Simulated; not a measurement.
Single-point calculation of YSe

YSe (Fm-3m, 2 atoms in the cell), computed with DFT LDA, scalar-relativistic, plane waves, PAW, no spin polarisation.

The structure derives from an entry of the Crystallography Open Database. It belongs to a series of runs on one base structure; here: volume × 0.98, shape and atoms relaxed.

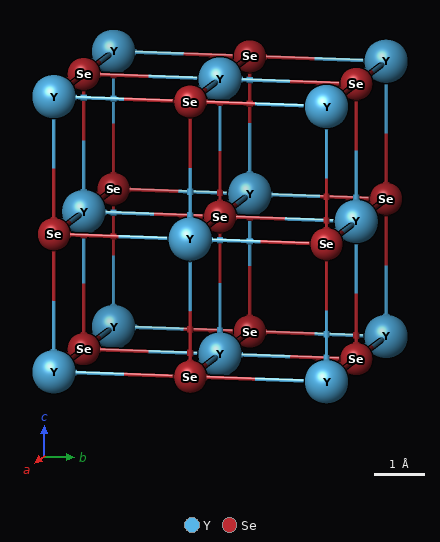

**Figure 1.** The input geometry (ball-and-stick view of the cell 4 times as large as that of the calculation, set on its symmetry axes, seen slightly off an axis). An atom can appear more than once, as a periodic image. Near neighbours in the periodic cell (some may lie outside the picture): Y has 6 Se at 2.80 Å; Se has 6 Y at 2.80 Å.

Key numbers

```tsv
quantity	value
outcome	converged
space group (tolerance 0.01 Å)	Fm-3m (225)
electrons treated	27
free energy	−9132.6815 eV
Fermi energy	13.471 eV
gap on the k-point mesh	none (metallic)
pressure	1.95 GPa
largest force (length of the vector)	under 0.001 eV/Å
hardware	1 thread of Arm Neoverse N1, 24 GiB of memory available, shared host
wall time	7.5 s
peak memory	0.35 GiB
```

Results for this metal are sensitive to the k-point mesh.

The input
```yaml
crystal:
  lattice:
    - [0.0, 2.8033595948, 2.8033595948]
    - [2.8033595948, 0.0, 2.8033595948]
    - [2.8033595948, 2.8033595948, 0.0]
  atoms:
    - { symbol: "Y", position: [0.0, 0.0, 0.0] }
    - { symbol: Se, position: [0.5, 0.5, 0.5] }
basis:
  ecutwfc: 420
kpoints:
  mp_grid: { grid: [12, 12, 12] }
hamiltonian:
  xc: lda
scf:
  occupations: { method: fermi_dirac, width: 0.15 }
output:
  forces: true
  stress: true
  eigenvalues: true
```

Run as:
```bash
dft run input.yaml --threads 1 --pin off --max-ram 3072MiB --backend cpu --events-out ev --progress --plain --runs-dir out
```

Log
```
band count auto-derived: 19 (N_el = 27.0; filled up to band 14; 18 by the electrons, moments and atoms)
Engine: dft, aarch64-unknown-linux-gnu
Pseudopotentials: kind: paw
Pseudopotential: Y, paw, valence charge 11, recommended cutoff 420 eV (normal), Y.paw
Pseudopotential: Se, paw, valence charge 16, recommended cutoff 420 eV (normal), Se.paw
Functional definition: SPW92
  exchange = slater_x
  correlation = pw_c
Crystal: 2 atoms, lattice volume = 44.062 Å³
Basis set: ecut = 420 eV, 869 PW (Γ)
Bands: 19, of which v1, the nominal top of the filled ones, is band 14 counted from 1 (13 counted from 0)
Symmetry: 48 space group operations
Space group: Fm-3m (ITA 225), of the structure as read, at distance tolerance 3.5e-5 Å
k-points: 72 of 1728
Non-local potential: Y, projectors of the file, l = 0: 3, l = 1: 2, l = 2: 2, l = 3: 1
Non-local potential: Se, projectors of the file, l = 0: 2, l = 1: 2, l = 2: 3, l = 3: 1
PAW form: soft (Blöchl's): semilocal exchange-correlation on the pseudo side does not see the compensation charge
PAW frozen core: Y, regenerated for the run's functional, and the local potential with it (the file was generated under x = pbe(κ = 0.804, μ = 0.2195149727645171), c = pbe(β = 0.06672455060314922))
PAW frozen core: Se, regenerated for the run's functional, and the local potential with it (the file was generated under x = pbe(κ = 0.804, μ = 0.2195149727645171), c = pbe(β = 0.06672455060314922))
PAW one-centre angular grid: Y, 590 points (default); XC on 64 Gauss nodes
PAW one-centre angular grid: Se, 590 points (default); XC on 64 Gauss nodes
Initial density: superposition of atomic densities (neutral atoms: chi_scale 0, normalization atom), corrected by the library's trained network
Initial wavefunctions: pseudopotential atomic-orbital guess
Functional: x = slater, c = lda
SCF iter   1: F=—  HF=-9132.683188 eV  |F-HF|=—  |Δ(HF+E_count)|=         —  Δρ=5.34e-3  dr2=3.94e-3  ethr=1.77e-3  ⟨swp⟩=5.8  Hψ=14792  notcnv=0  defer=18
automatic band count: the SCF goes on with 24 bands, as 19 were too few: the levels above may hold too much charge
preconditioner: auto → Kerker (q_TF=auto, 2.514 Å⁻¹)  [metal: Δε(μ)=0.038 eV  Ē_g=12.913 eV  σ=0.150 eV  W_gap=0.06  n_scr=14 (ndim 8)  ℏωp=16.8 eV  f_vac=0.000  D(μ)=0.86/eV (n_scr^D=0)]
SCF iter   2: F=—  HF=-9132.681785 eV  |F-HF|=—  |Δ(HF+E_count)|=   1.40e-3  Δρ=2.94e-3  dr2=1.26e-3  ethr=1.46e-5  ⟨swp⟩=1.5  Hψ=2405  notcnv=0  defer=15
SCF iter   3: F=—  HF=-9132.681546 eV  |F-HF|=—  |Δ(HF+E_count)|=   2.39e-4  Δρ=3.64e-4  dr2=4.01e-5  ethr=4.67e-6  ⟨swp⟩=3.0  Hψ=2478  notcnv=0  defer=15
SCF iter   4: F=—  HF=-9132.681539 eV  |F-HF|=—  |Δ(HF+E_count)|=   7.37e-6  Δρ=1.10e-4  dr2=7.61e-6  ethr=1.49e-7  ⟨swp⟩=2.0  Hψ=2561  notcnv=0  defer=15
SCF iter   5: F=—  HF=-9132.681530 eV  |F-HF|=—  |Δ(HF+E_count)|=   8.75e-6  Δρ=4.48e-5  dr2=8.78e-7  ethr=2.82e-8  ⟨swp⟩=2.0  Hψ=2557  notcnv=0  defer=15
SCF iter   6: F=-9132.681530 eV  HF=-9132.681530 eV  |F-HF|=3.03e-8  |Δ(HF+E_count)|=   1.88e-7  Δρ=9.02e-6  dr2=4.79e-8  ethr=3.70e-10  ⟨swp⟩=6.9  Hψ=7421  notcnv=0
SCF 1 converged in 6 iterations: F = -9132.681530 eV  dr2 = 4.79e-8
  greatest PAW one-centre occupation: 1.000 electrons in one spin orbital (limit 2), on the Se atom at site 1 (counted from 0), in its partial waves of l = 2
SCF converged after 6 iterations
Free energy (F): -9132.681530 eV
Harris-Foulkes:  -9132.681530 eV  (|F-HF|=3.03e-8)
Internal energy: -9132.616590 eV  (E = F + TS)
E sigma→0 (E₀):  -9132.649060 eV
Entropy (-TS):   -0.064940 eV (-32.470 meV/atom)
Fermi energy:    13.471052 eV
--- Per-component energies (eV) ---
  E_band       = -414.513625
  E_kinetic    = 431.445693
  E_local      = -2810.995116  (includes V_loc(G=0)·N_el)
  E_nonlocal   = -535.866385
  E_hartree    = 1322.610089
  E_xc         = -279.060249
  E_vxc        = -301.979927  (∫ρ·V_xc dr)
  E_paw        = -4551.087973  (= ΣΔE_a)
  E_vpaw       = 157.661868  (= ΣTr[D̂ρ^β])
  E_aug_tail   = -0.000596  (compensation charges beyond the density's cutoff)
  E_ewald      = -2712.209000
  E_core_change = 2.546948  (= ΣΔE_core)
  E_smearing   = -0.064940  (= −TS)
  E_closure    = -0.000000  (closes the sum)
  Σ components = -9132.681530   (vs F -9132.681530, Δ=0.00e0)
--- Forces (eV/Å), atoms counted from 1 ---
  atom   1  Y      0.00000000    -0.00000000     0.00000000
  atom   2  Se     0.00000000    -0.00000000     0.00000000
  max |Σ_I F_I| component: 1.42e-29 eV/Å
--- Stress (GPa, compression-positive) ---
        1.951582      -0.000000      -0.000000
        0.000000       1.951582      -0.000000
        0.000000       0.000000       1.951582
  P = ⅓ Tr σ = 1.9516 GPa (19.516 kbar)
--- Band table (eV; the first three rows and the last of 72) ---
  k-point 0: bands = ["-35.6742", "-35.6742", "-35.6604", "-35.6604", "-35.6604", "-29.7905", "-9.8154", "-9.8154", "-9.8154", "-1.9093", "10.5487", "10.5487", "10.5487", "13.2140", "13.2140", "13.2140", "14.0812", "14.0812", "14.6130", "19.7729", "26.3463", "26.3463", "26.3463", "27.8265"]
  k-point 1: bands = ["-35.6742", "-35.6742", "-35.6604", "-35.6604", "-35.6604", "-29.7889", "-9.8437", "-9.8168", "-9.8168", "-1.8323", "10.0398", "10.2939", "10.2939", "13.3301", "13.3588", "13.3588", "14.4487", "14.4487", "15.0831", "20.0851", "25.2601", "25.7743", "25.7743", "27.7718"]
  k-point 2: bands = ["-35.6742", "-35.6742", "-35.6604", "-35.6604", "-35.6604", "-29.7846", "-9.9196", "-9.8207", "-9.8207", "-1.6178", "9.0366", "9.7660", "9.7660", "13.4842", "13.7202", "13.7202", "15.3731", "15.3731", "16.1786", "20.8513", "23.8347", "24.4811", "24.4811", "27.5253"]
  k-point 71: bands = ["-35.6750", "-35.6741", "-35.6602", "-35.6602", "-35.6599", "-29.7578", "-10.0059", "-10.0059", "-9.9513", "-1.0023", "8.2062", "8.3891", "8.3891", "14.3745", "14.3745", "16.0137", "16.7198", "16.9378", "21.2961", "21.3125", "21.6968", "21.6968", "25.5632", "25.5632"]
```

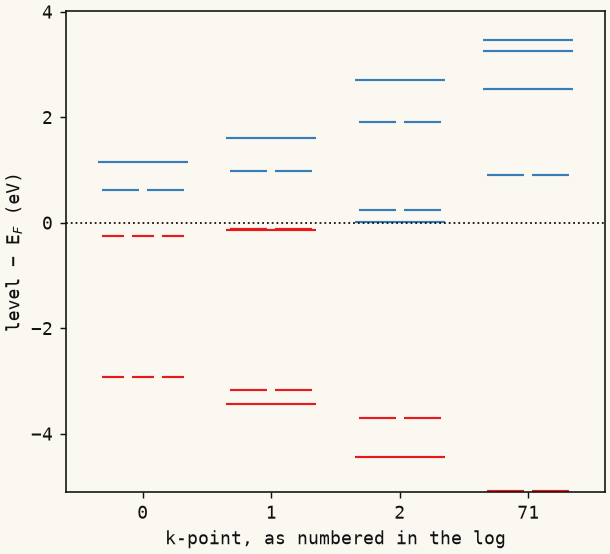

**Figure 2.** Kohn–Sham levels near the Fermi level (dotted) at the few k-points that the log prints; levels within 0.02 eV of each other stand side by side. The system is metallic on the full mesh.
